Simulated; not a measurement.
# TiB₂: electrical resistivity against temperature

TiB₂ (space group P6/mmm, No. 191), a = 3.031 Å and c = 3.226 Å. Computed with PBE: phonons by linear response on 6 × 6 × 4 wavevectors and couplings interpolated to a 30 × 30 × 24 mesh, at the computed lattice constants.

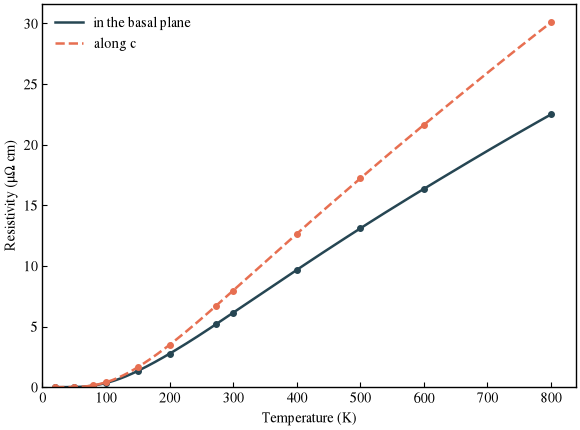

At 300 K scattering by phonons gives 6.14 μΩ cm in the basal plane and 7.97 μΩ cm along c. Impurities, defects and surfaces, which add to the resistivity of a real sample, are left out.

Cost of the run (DFPT phonons and electron-phonon coupling, PBE, TiB2, 3 atoms, k-mesh 18×18×16, cutoff 420 eV, q-mesh 6×6×4, dense mesh 30×30×24): 2.5 min of wall time on 1 × NVIDIA GB200 (shared by up to 2 runs) with 16 threads of Arm Neoverse V2, shared host.
